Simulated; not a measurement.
## V_O (+1) in a 81-atom cell of CeO2 (Fm-3m)

Wanted: the geometry of V_O at charge +1 in CeO2 (Fm-3m), and the states that it brings. We take a cell of 81 host atoms with 1 O taken out.

Program: an electronic-structure code. Level of theory: plane-wave PAW DFT, PBEsol+U (5 eV); relaxation and single points of a defect supercell at fixed charge in a uniform background. Results are calculated unless marked as measured.

In doubt: a part-filled 4f shell, where there is one, can sit in one of many states, so energies may not be the lowest and differences between runs may mislead; derivatives with an open 4f shell can jump between states, which bears on forces and vibrations.

## (1) Set-up

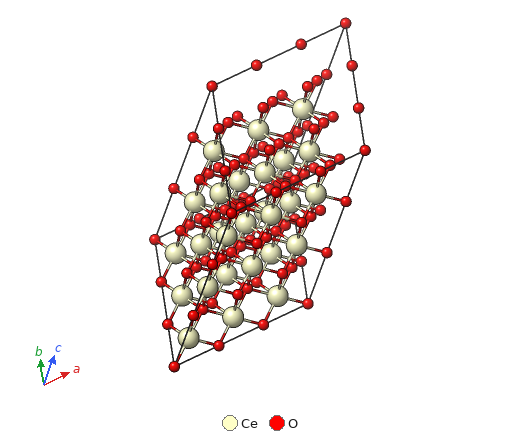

The cell as given, from a free direction (cerium light yellow, oxygen red). Bonds to atoms that aren't drawn are left out. Some periodic images of atoms are drawn too.

The cell holds 80 atoms: 27 Ce and 53 O. Cell: a = 11.485 Å, b = 11.485 Å, c = 11.485 Å, α = 60.0°, β = 60.0°, γ = 60.0°. It derives from CeO2 (space group Fm-3m). Nearest the centre at fractional (0.417, 0.417, 0.417): Ce42 at 2.34 Å, Ce48 at 2.34 Å, Ce40 at 2.34 Å, Ce66 at 2.34 Å, O30 at 2.71 Å, O12 at 2.71 Å, O6 at 2.71 Å, O33 at 2.71 Å. The cell carries charge +1.

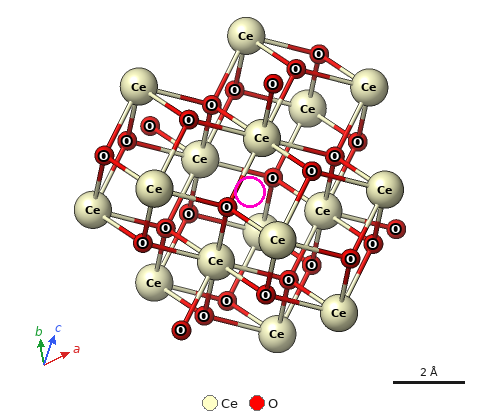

The atoms within 5 Å of the centre. A ring marks the centre wherever it is empty.

Coordinates:

```xyz
80
Lattice="0.0000 8.1214 8.1214 8.1214 0.0000 8.1214 8.1214 8.1214 0.0000" Properties=species:S:1:pos:R:3 pbc="T T T"
Ce    0.0000    0.0000    0.0000
O     1.3536    1.3536    1.3536
O     4.0607    4.0607    4.0607
Ce    2.7071    2.7071    0.0000
O     4.0607    4.0607    1.3536
O     6.7678    6.7678    4.0607
Ce    5.4143    5.4143    0.0000
O     6.7678    6.7678    1.3536
O     9.4750    9.4750    4.0607
Ce    2.7071    0.0000    2.7071
O     4.0607    1.3536    4.0607
O     6.7678    4.0607    6.7678
Ce    5.4143    2.7071    2.7071
O     6.7678    4.0607    4.0607
O     9.4750    6.7678    6.7678
Ce    8.1214    5.4143    2.7071
O     9.4750    6.7678    4.0607
O    12.1821    9.4750    6.7678
Ce    5.4143    0.0000    5.4143
O     6.7678    1.3536    6.7678
O     9.4750    4.0607    9.4750
Ce    8.1214    2.7071    5.4143
O     9.4750    4.0607    6.7678
O    12.1821    6.7678    9.4750
Ce   10.8286    5.4143    5.4143
O    12.1821    6.7678    6.7678
O    14.8893    9.4750    9.4750
Ce    0.0000    2.7071    2.7071
O     1.3536    4.0607    4.0607
O     4.0607    6.7678    6.7678
Ce    2.7071    5.4143    2.7071
O     4.0607    6.7678    4.0607
O     6.7678    9.4750    6.7678
Ce    5.4143    8.1214    2.7071
O     6.7678    9.4750    4.0607
O     9.4750   12.1821    6.7678
Ce    2.7071    2.7071    5.4143
O     4.0607    4.0607    6.7678
O     6.7678    6.7678    9.4750
Ce    5.4143    5.4143    5.4143
O     9.4750    9.4750    9.4750
Ce    8.1214    8.1214    5.4143
O     9.4750    9.4750    6.7678
O    12.1821   12.1821    9.4750
Ce    5.4143    2.7071    8.1214
O     6.7678    4.0607    9.4750
O     9.4750    6.7678   12.1821
Ce    8.1214    5.4143    8.1214
O     9.4750    6.7678    9.4750
O    12.1821    9.4750   12.1821
Ce   10.8286    8.1214    8.1214
O    12.1821    9.4750    9.4750
O    14.8893   12.1821   12.1821
Ce    0.0000    5.4143    5.4143
O     1.3536    6.7678    6.7678
O     4.0607    9.4750    9.4750
Ce    2.7071    8.1214    5.4143
O     4.0607    9.4750    6.7678
O     6.7678   12.1821    9.4750
Ce    5.4143   10.8286    5.4143
O     6.7678   12.1821    6.7678
O     9.4750   14.8893    9.4750
Ce    2.7071    5.4143    8.1214
O     4.0607    6.7678    9.4750
O     6.7678    9.4750   12.1821
Ce    5.4143    8.1214    8.1214
O     6.7678    9.4750    9.4750
O     9.4750   12.1821   12.1821
Ce    8.1214   10.8286    8.1214
O     9.4750   12.1821    9.4750
O    12.1821   14.8893   12.1821
Ce    5.4143    5.4143   10.8286
O     6.7678    6.7678   12.1821
O     9.4750    9.4750   14.8893
Ce    8.1214    8.1214   10.8286
O     9.4750    9.4750   12.1821
O    12.1821   12.1821   14.8893
Ce   10.8286   10.8286   10.8286
O    12.1821   12.1821   12.1821
O    14.8893   14.8893   14.8893
```

The host's dielectric constants go in as inputs: 6.59 for the electrons alone, 24.95 with the ions, from a response run on this crystal (DFPT, PBEsol+U) at that run's own cell.

The cell's shortest repeat is 11.5 Å.

Spin is on, and the cell's moment is fixed at 1 μB.

## (2) Geometry, PBEsol+U (5 eV)

Each atom starts 0.05 Å or so off its site in a random direction: a symmetric start keeps its symmetry, and would miss off-centre moves and Jahn–Teller distortions. Forces are taken at the zone centre alone. The cell holds 1 electron fewer than the neutral one, with a uniform background that keeps it neutral on the whole. The electron count is odd, so at least one spin is unpaired; this run locks the moment at 1 μB.

Input file qp1_M1.relax/input.yaml:

```yaml
crystal:
  lattice:
    - [0.0, 2.70713888, 2.70713888]
    - [2.70713888, 0.0, 2.70713888]
    - [2.70713888, 2.70713888, 0.0]
  atoms:
    - { symbol: Ce, position: [0.0, 0.0, 0.0] }
    - { symbol: O, position: [0.25, 0.25, 0.25] }
    - { symbol: O, position: [0.75, 0.75, 0.75] }
  supercell: [3, 3, 3]
  defects: [{ vacancy: 40 }]
total_charge: 1
basis:
  ecutwfc: 420
  xc_grid: 2
hamiltonian:
  xc: pbesol
  hubbard:
    sites: [{ species: Ce, l: f, u_eff: 5.0 }]
    projectors: ortho-atomic
  pseudopotentials: { kind: paw, paw: { folder: soft_1 }, xc_functional: pbe }
kpoints:
  mp_grid: { grid: [1, 1, 1] }
magnetization:
  spin_polarized: true
  initial_magnetization: 1
  spin_locking: { lock_magnetization: hard }
scf:
  occupations: { method: fixed }
  max_iter: 60
output:
  forces: true
  charged_corrections:
    epsilon: 6.59
    static_epsilon: 24.95
    defect_position: [0.416667, 0.416667, 0.416667]
relax:
  f_tol: 0.02
  max_steps: 60
  random_displacement: { amplitude: 0.05, seed: 7821 }
checkpoint:
  write: "../qp1_M1.relax.run"
  compress: false
  write_wavefunctions: true
  write_every: 100000
```

Started as:

```
dft run input.yaml --threads 8 --pin off --max-ram 17899MiB --backend cpu --events-out ev --progress --plain --runs-dir out
```

Numbers of over 12 decimals in the logs are rounded to 6 here.

The log of the run:

```text
[... repeated set-up lines and file paths are left out, and long positions are rounded to six places ...]
Engine: dft, aarch64-unknown-linux-gnu
Pseudopotentials: kind: paw
Pseudopotential: Ce, paw, valence charge 12, recommended cutoff 420 eV (normal), soft_1/Ce.paw
Pseudopotential: O, paw, valence charge 6, recommended cutoff 420 eV (normal), soft_1/O.paw
Functional definition: PBEsol
  exchange = pbesol_x
  correlation = pbesol_c
Crystal: 80 atoms, lattice volume = 1071.335 Å³
Basis set: ecut = 420 eV, 20875 PW (Γ), exchange–correlation on 160×160×160 points (8 copies of the dense FFT grid, shifted against one another)
Bands: 401, of which v1, the nominal top of the filled ones, is band 321 counted from 1 (320 counted from 0)
Symmetry: 1 space group operations
k-points: 1
Non-local potential: Ce, projectors of the file, l = 0: 3, l = 1: 2, l = 2: 2, l = 3: 3
Non-local potential: O, projectors of the file, l = 0: 2, l = 1: 2, l = 2: 1
PAW form: soft (Blöchl's): semilocal exchange-correlation on the pseudo side does not see the compensation charge
PAW frozen core: Ce, regenerated for the run's functional, and the local potential with it (the file was generated under x = pbe(κ = 0.804, μ = 0.219515), c = pbe(β = 0.066725))
PAW frozen core: O, regenerated for the run's functional, and the local potential with it (the file was generated under x = pbe(κ = 0.804, μ = 0.219515), c = pbe(β = 0.066725))
PAW one-centre angular grid: Ce, 590 points (default); XC on 64 Gauss nodes
PAW one-centre angular grid: O, 110 points (default); XC on 64 Gauss nodes
Initial density: superposition of atomic densities (chi_scale 0.1, normalization cell, long waves kept (reshape's long-wave potential 0.23 eV rms))
Starting moments: Σ|m| = 1 μB on 80 of 80 sites
Initial wavefunctions: pseudopotential atomic-orbital guess
Functional: x = pbesol(κ = 0.804, μ = 0.123457), c = pbesol(β = 0.046)
SCF iter   1: F=—  HF=-204931.601584 eV  |F-HF|=—  |Δ(HF+E_count)|=         —  Δρ=3.92e-2 (↑3.85e-2 ↓3.92e-2)  dr2=4.82e1  dr2_m=6.97e-2  M=1.000 μB ∫|m|=1.065 μB  β_m=0.30  ethr=3.10e-3  ⟨swp⟩=4.0  Hψ=2820  notcnv=0  defer=136
preconditioner: auto → Resta (q_TF=auto, 2.504 Å⁻¹)  ε∞=6.3  [insulator: Δε(μ)=0.960 eV  Ē_g=11.888 eV  n_scr=282 (ndim 8)  ℏωp=27.5 eV  f_vac=0.000  ε∞_Penn≈6.3]
spin=Collinear: Resta preconditioning applied to the charge; magnetization (m = ρ↑ − ρ↓) channel mixes plain (no charge-response kernel on spin).
SCF iter   2: F=—  HF=-204922.532717 eV  |F-HF|=—  |Δ(HF+E_count)|=    9.07e0  Δρ=2.39e-2 (↑2.38e-2 ↓2.39e-2)  dr2=1.42e1  dr2_m=7.05e-2  M=1.000 μB ∫|m|=1.204 μB  β_m=0.42  ethr=3.10e-3  ⟨swp⟩=6.0  Hψ=1564  notcnv=0  defer=142
SCF iter   3: F=—  HF=-204920.650503 eV  |F-HF|=—  |Δ(HF+E_count)|=    1.88e0  Δρ=1.06e-2 (↑9.82e-3 ↓1.06e-2)  dr2=4.26e0  dr2_m=2.76e-2  M=1.000 μB ∫|m|=1.480 μB  β_m=0.59  ethr=2.21e-3  ⟨swp⟩=8.5  Hψ=1865  notcnv=0  defer=154
SCF iter   4: F=—  HF=-204920.686335 eV  |F-HF|=—  |Δ(HF+E_count)|=   3.58e-2  Δρ=8.27e-3 (↑8.27e-3 ↓4.84e-3)  dr2=2.37e0  dr2_m=7.91e-2  M=1.000 μB ∫|m|=1.587 μB  β_m=0.61  ethr=6.64e-4  ⟨swp⟩=6.5  Hψ=1208  notcnv=0  defer=156
SCF iter   5: F=—  HF=-204920.584356 eV  |F-HF|=—  |Δ(HF+E_count)|=   1.02e-1  Δρ=5.11e-3 (↑5.11e-3 ↓3.02e-3)  dr2=9.98e-1  dr2_m=2.77e-2  M=1.000 μB ∫|m|=1.527 μB  β_m=0.56  ethr=3.70e-4  ⟨swp⟩=9.0  Hψ=1945  notcnv=0  defer=156
SCF iter   6: F=—  HF=-204920.560092 eV  |F-HF|=—  |Δ(HF+E_count)|=   2.43e-2  Δρ=3.63e-3 (↑3.63e-3 ↓1.95e-3)  dr2=4.31e-1  dr2_m=1.82e-2  M=1.000 μB ∫|m|=1.578 μB  β_m=0.45  ethr=1.56e-4  ⟨swp⟩=5.5  Hψ=1553  notcnv=0  defer=159
SCF iter   7: F=—  HF=-204920.541924 eV  |F-HF|=—  |Δ(HF+E_count)|=   1.82e-2  Δρ=1.33e-3 (↑1.33e-3 ↓9.25e-4)  dr2=4.68e-2  dr2_m=3.68e-3  M=1.000 μB ∫|m|=1.649 μB  β_m=0.71  ethr=6.72e-5  ⟨swp⟩=6.0  Hψ=943  notcnv=0  defer=159
SCF iter   8: F=—  HF=-204920.578228 eV  |F-HF|=—  |Δ(HF+E_count)|=   3.63e-2  Δρ=2.27e-3 (↑2.27e-3 ↓6.69e-4)  dr2=1.22e-1  dr2_m=9.75e-3  M=1.000 μB ∫|m|=1.686 μB  β_m=0.58  ethr=7.29e-6  ⟨swp⟩=6.5  Hψ=1545  notcnv=0  defer=159  recentre
SCF iter   9: F=—  HF=-204920.585630 eV  |F-HF|=—  |Δ(HF+E_count)|=   7.40e-3  Δρ=1.19e-3 (↑1.19e-3 ↓3.91e-4)  dr2=2.68e-2  dr2_m=3.22e-3  M=1.000 μB ∫|m|=1.737 μB  β_m=0.62  ethr=7.29e-6  ⟨swp⟩=8.0  Hψ=1428  notcnv=0  defer=158
SCF iter  10: F=—  HF=-204920.588708 eV  |F-HF|=—  |Δ(HF+E_count)|=   3.08e-3  Δρ=7.79e-4 (↑7.79e-4 ↓1.80e-4)  dr2=1.03e-2  dr2_m=1.45e-3  M=1.000 μB ∫|m|=1.776 μB  β_m=0.81  ethr=4.18e-6  ⟨swp⟩=7.0  Hψ=1158  notcnv=0  defer=158
SCF iter  11: F=—  HF=-204920.590988 eV  |F-HF|=—  |Δ(HF+E_count)|=   2.28e-3  Δρ=5.67e-4 (↑5.67e-4 ↓2.35e-4)  dr2=7.05e-3  dr2_m=6.78e-4  M=1.000 μB ∫|m|=1.786 μB  β_m=0.82  ethr=1.61e-6  ⟨swp⟩=8.0  Hψ=1313  notcnv=0  defer=157
SCF iter  12: F=—  HF=-204920.593825 eV  |F-HF|=—  |Δ(HF+E_count)|=   2.84e-3  Δρ=3.72e-4 (↑3.72e-4 ↓1.82e-4)  dr2=3.36e-3  dr2_m=2.78e-4  M=1.000 μB ∫|m|=1.797 μB  β_m=0.78  ethr=1.10e-6  ⟨swp⟩=5.5  Hψ=1479  notcnv=0  defer=158
SCF iter  13: F=—  HF=-204920.594214 eV  |F-HF|=—  |Δ(HF+E_count)|=   3.89e-4  Δρ=2.70e-4 (↑2.70e-4 ↓1.34e-4)  dr2=1.92e-3  dr2_m=1.06e-4  M=1.000 μB ∫|m|=1.797 μB  β_m=0.67  ethr=5.25e-7  ⟨swp⟩=7.0  Hψ=1523  notcnv=0  defer=157
SCF iter  14: F=—  HF=-204920.594271 eV  |F-HF|=—  |Δ(HF+E_count)|=   5.73e-5  Δρ=9.34e-5 (↑9.34e-5 ↓6.90e-5)  dr2=2.71e-4  dr2_m=1.66e-5  M=1.000 μB ∫|m|=1.796 μB  β_m=0.65  ethr=3.00e-7  ⟨swp⟩=4.5  Hψ=1492  notcnv=0  defer=159
SCF iter  15: F=—  HF=-204920.594331 eV  |F-HF|=—  |Δ(HF+E_count)|=   5.97e-5  Δρ=7.52e-5 (↑7.52e-5 ↓3.47e-5)  dr2=1.03e-4  dr2_m=1.39e-5  M=1.000 μB ∫|m|=1.793 μB  β_m=0.75  ethr=4.23e-8  ⟨swp⟩=5.0  Hψ=1506  notcnv=0  defer=157
SCF iter  16: F=—  HF=-204920.594382 eV  |F-HF|=—  |Δ(HF+E_count)|=   5.13e-5  Δρ=5.38e-5 (↑5.38e-5 ↓2.70e-5)  dr2=6.72e-5  dr2_m=4.36e-6  M=1.000 μB ∫|m|=1.787 μB  β_m=0.75  ethr=1.61e-8  ⟨swp⟩=4.0  Hψ=1455  notcnv=0  defer=157
SCF iter  17: F=—  HF=-204920.594379 eV  |F-HF|=—  |Δ(HF+E_count)|=   3.72e-6  Δρ=2.66e-5 (↑2.66e-5 ↓2.30e-5)  dr2=2.67e-5  dr2_m=1.28e-6  M=1.000 μB ∫|m|=1.786 μB  β_m=0.69  ethr=1.05e-8  ⟨swp⟩=3.0  Hψ=1566  notcnv=0  defer=157
SCF iter  18: F=—  HF=-204920.594393 eV  |F-HF|=—  |Δ(HF+E_count)|=   1.39e-5  Δρ=4.33e-5 (↑4.33e-5 ↓1.23e-5)  dr2=3.86e-5  dr2_m=4.10e-6  M=1.000 μB ∫|m|=1.785 μB  β_m=0.65  ethr=4.17e-9  ⟨swp⟩=3.0  Hψ=1412  notcnv=0  defer=157
iter 19 did not close the SCF: its close was put off for a magnetic moment that had not settled (scf_convergence_deferred on its scf_iter line)
[...]
SCF iter  10: F=—  HF=-204923.175367 eV  |F-HF|=—  |Δ(HF+E_count)|=   4.41e-7  Δρ=1.22e-5 (↑1.22e-5 ↓3.53e-6)  dr2=3.04e-6  dr2_m=3.26e-7  M=1.000 μB ∫|m|=1.570 μB  β_m=0.77  ethr=1.33e-10  ⟨swp⟩=3.5  Hψ=1494  notcnv=0  defer=147  recentre
SCF iter  11: F=—  HF=-204923.175368 eV  |F-HF|=—  |Δ(HF+E_count)|=   3.41e-7  Δρ=1.70e-5 (↑1.70e-5 ↓2.21e-6)  dr2=5.60e-6  dr2_m=6.69e-7  M=1.000 μB ∫|m|=1.570 μB  β_m=0.89  ethr=1.33e-10  ⟨swp⟩=3.5  Hψ=1311  notcnv=0  defer=147
SCF iter  12: F=—  HF=-204923.175368 eV  |F-HF|=—  |Δ(HF+E_count)|=   2.92e-7  Δρ=5.84e-6 (↑5.84e-6 ↓5.53e-6)  dr2=1.42e-6  dr2_m=5.24e-9  M=1.000 μB ∫|m|=1.570 μB  β_m=0.64  ethr=1.33e-10  ⟨swp⟩=4.0  Hψ=1506  notcnv=0  defer=147
SCF iter  13: F=—  HF=-204923.175368 eV  |F-HF|=—  |Δ(HF+E_count)|=   1.96e-7  Δρ=4.39e-6 (↑4.39e-6 ↓1.60e-6)  dr2=3.48e-7  dr2_m=4.02e-8  M=1.000 μB ∫|m|=1.570 μB  β_m=0.61  ethr=1.33e-10  ⟨swp⟩=4.5  Hψ=1510  notcnv=0  defer=147
SCF iter  14: F=—  HF=-204923.175368 eV  |F-HF|=—  |Δ(HF+E_count)|=   4.43e-8  Δρ=3.56e-6 (↑3.56e-6 ↓8.49e-7)  dr2=1.80e-7  dr2_m=3.55e-8  M=1.000 μB ∫|m|=1.570 μB  β_m=0.80  ethr=5.44e-11  ⟨swp⟩=3.5  Hψ=1198  notcnv=0  defer=147
SCF iter  15: F=—  HF=-204923.175368 eV  |F-HF|=—  |Δ(HF+E_count)|=   7.17e-8  Δρ=3.78e-6 (↑3.78e-6 ↓7.79e-7)  dr2=2.62e-7  dr2_m=3.28e-8  M=1.000 μB ∫|m|=1.570 μB  β_m=0.90  ethr=1.56e-11  ⟨swp⟩=6.0  Hψ=2307  notcnv=0
SCF iter  16: F=—  HF=-204923.175368 eV  |F-HF|=—  |Δ(HF+E_count)|=   2.96e-8  Δρ=1.98e-6 (↑1.98e-6 ↓1.15e-6)  dr2=1.11e-7  dr2_m=6.29e-9  M=1.000 μB ∫|m|=1.570 μB  β_m=0.72  ethr=2.81e-11  ⟨swp⟩=4.0  Hψ=1350  notcnv=0  defer=147
iter 17 did not close the SCF: its close was put off for a magnetic moment that had not settled (scf_convergence_deferred on its scf_iter line)
SCF iter  17: F=-204923.175368 eV  HF=-204923.175368 eV  |F-HF|=6.28e-8  |Δ(HF+E_count)|=  2.33e-10  Δρ=1.44e-6 (↑1.44e-6 ↓1.01e-6)  dr2=6.89e-8  dr2_m=1.98e-9  M=1.000 μB ∫|m|=1.570 μB  β_m=0.55  ethr=1.56e-11  ⟨swp⟩=5.5  Hψ=2294  notcnv=0
SCF iter  18: F=-204923.175368 eV  HF=-204923.175368 eV  |F-HF|=2.44e-9  |Δ(HF+E_count)|=   3.35e-9  Δρ=4.18e-7 (↑4.18e-7 ↓2.65e-7)  dr2=4.05e-9  dr2_m=2.47e-10  M=1.000 μB ∫|m|=1.570 μB  ethr=1.07e-11  ⟨swp⟩=3.0  Hψ=2322  notcnv=0
SCF 6 converged in 18 iterations: F = -204923.175368 eV  dr2 = 4.05e-9
relax step   6: F+E_penalty+E_count = -204923.17536829 eV  Δ(F+E_penalty+E_count) = -1.681e-3 eV  max|allowed force component| = 1.584e-2 eV/Å  Δτ_max = 0.0039 Å  (18 SCF iters, accepted)
NSCF: frozen V_eff on 1 k-points
the band table was solved once a step of the walk had ended and its energy, with any forces and stress, was formed, with the checks that follow a solve (3159 applications of the Hamiltonian). They found nothing against the state; [...]
SCF converged after 18 iterations
Stability checked in part: among states of this total moment the steps that led to this state did not find it unstable. No probe was made; neither looks for a lower state of another moment (fixed_total_moment; see scf.lower_state_search)
Magnetization: 1.0000 μB (321.0000 up, 320.0000 down)
Absolute magnetization: 1.5583 μB (∫|ρ↑−ρ↓|, with the PAW one-centre terms)
Spin contamination: 0.0668 ħ² per cell (⟨S²⟩ above its minimum at these occupations)
Per-site moments (μB) at R_I (Å): [(0.000282009, 0.959174), (-8.226462858697536e-5, 0.959174), (-0.010365, 0.928493), [... 77 left out ...]
Free energy (F): -204923.175368 eV
Harris-Foulkes:  -204923.175368 eV  (|F-HF|=2.44e-9)
Internal energy: -204923.175368 eV  (E = F + TS)
E sigma→0 (E₀):  -204923.175368 eV
Fermi energy:    12.431777 (↑ 12.431777, ↓ 10.746179) eV
--- Per-component energies (eV) ---
  E_band       = 402.307081
  E_kinetic    = 15518.603988
  E_local      = -24957.463027  (includes V_loc(G=0)·N_el)
  E_nonlocal   = 5209.589259
  E_hartree    = 9287.687567
  E_xc         = -7818.599621
  E_vxc        = -9619.145456  (∫ρ·V_xc dr)
  E_hubbard    = 46.536341  (on-site DFT+U / exact-exchange correction)
  E_vhub       = 41.102294  (the Hubbard potential's part of the band-sum identity)
  E_paw        = -156221.973157  (= ΣΔE_a)
  E_vpaw       = -4365.794747  (= ΣTr[D̂ρ^β])
  E_aug_tail   = 0.040510  (compensation charges beyond the density's cutoff)
  E_ewald      = -45995.565428
  E_core_change = 7.968199  (= ΣΔE_core)
  E_smearing   = -0.000000  (= −TS)
  E_closure    = 0.000000  (closes the sum)
  E_deformation_potential = 22.065662  (in the stress; not in F)
  Σ components = -204923.175368   (vs F -204923.175368, Δ=0.00e0)
--- Forces (eV/Å), atoms counted from 1 ---
  atom   1  Ce     0.00633023     0.00216014     0.01229309
  atom   2  O     -0.00214750    -0.00783431    -0.00334655
  [... 3 atoms left out ...]
  atom   6  O      0.00062896    -0.00440677     0.00072214
  [... 5 atoms left out ...]
  atom  12  O      0.00312302    -0.00150216    -0.00263133
  [... 2 atoms left out ...]
  atom  15  O      0.00806299    -0.01584355    -0.00229390
  [... 14 atoms left out ...]
  atom  30  O      0.00307597    -0.01012983    -0.00458620
  [... 2 atoms left out ...]
  atom  33  O     -0.00550690     0.00959459     0.01056212
  [... 5 atoms left out ...]
  atom  39  O     -0.00643207    -0.00624980    -0.00674729
  atom  40  Ce    -0.01028441     0.01377418     0.00944287
  [... 1 atom left out ...]
  atom  42  Ce    -0.00586900    -0.00646212     0.01259073
  [... 5 atoms left out ...]
  atom  48  Ce    -0.00400649     0.00855511    -0.00486135
  [... 17 atoms left out ...]
  atom  66  Ce     0.00414737    -0.00190324    -0.00599360
  [... 14 atoms left out ...]
  max |Σ_I F_I| component: 8.48e-6 eV/Å
--- Charged-cell corrections in eV (Makov–Payne, q = +1.000 e, ε = 24.950) ---
  F (periodic)     = -204923.175368  (uncorrected; the corrections below are reported, never added to it)
  E_corr1          = +0.081455  (monopole, q²α_M/2εL)
  F Makov-Payne    = -204923.093914  (F + E_corr1; no measured alignment; for a localised charge, not one spread in a band: unchecked)
  no potential alignment in this run, which stands beside a crystal: run the host's input off dft write-host-input, and read the two finished runs by dft place-levels (neither reads a slab, a wire or a sheet, whose cell leaves a vacuum)
--- Band table (eV) ---
  k-point 0 ↑: bands = ["-22.6209", "-22.5011", "-22.4960", "-22.4951", [... 393 left out ...] "13.5330", "13.5336", "13.5339", "13.5345"]
  k-point 0 ↓: bands = ["-22.6185", "-22.5005", "-22.4953", "-22.4921", [... 393 left out ...] "13.5361", "13.5371", "13.5373", "13.5437"]
Occupation matrices written to <dir>
--- The result so far, ahead of a search for a lower minimum behind the relaxation; the run's own can be another ---
--- Relaxed structure (6 steps of the walk, 5 accepted, 0 SCFs on fresh bases) ---
  F+E_penalty+E_count = -204923.17536829 eV   max|allowed force component| = 1.584e-2 eV/Å
  atoms:
    - { symbol: Ce, position: [0.000449, 2.4372830900521608e-5, 0.000354] }
    - { symbol: O, position: [0.083147, 0.082644, 0.082991] }
    [... 3 atoms left out ...]
    - { symbol: O, position: [0.260663, 0.260223, 0.575887] }
    [... 5 atoms left out ...]
    - { symbol: O, position: [0.258172, 0.575165, 0.257765] }
    [... 2 atoms left out ...]
    - { symbol: O, position: [0.260916, 0.569347, 0.576093] }
    [... 14 atoms left out ...]
    - { symbol: O, position: [0.576067, 0.260282, 0.260528] }
    [... 2 atoms left out ...]
    - { symbol: O, position: [0.569559, 0.263648, 0.569561] }
    [... 5 atoms left out ...]
    - { symbol: O, position: [0.576452, 0.569785, 0.260319] }
    - { symbol: Ce, position: [0.328484, 0.329542, 0.328447] }
    [... 1 atom left out ...]
    - { symbol: Ce, position: [0.327653, 0.328417, 0.681900] }
    [... 5 atoms left out ...]
    - { symbol: Ce, position: [0.328671, 0.680039, 0.328394] }
    [... 17 atoms left out ...]
    - { symbol: Ce, position: [0.681952, 0.328583, 0.327458] }
    [... 94 atoms left out ...]
```

The job ended after 8.1 min (8 threads of Arm Neoverse N1, shared host; peak memory 2.8 GiB; 62 min of CPU time).

(Continued in part 2 of 2.)

[Logs are printed without paths, hosts, clocks, repeated set-up lines and the standing remarks that a program may print on its own settings, such as how far it seeks lower states.]

[Hosts, paths, dates, database ids (printed as entryN), source tags and the programs' standing remarks are cut or masked in the printed files.]

[A defect's name tells the site on which it was built; relaxed atoms can leave that site.]

[For some hosts the program warned that the k-mesh of the response run may be too coarse for force constants and the static dielectric constant; such warnings are not shown here.]
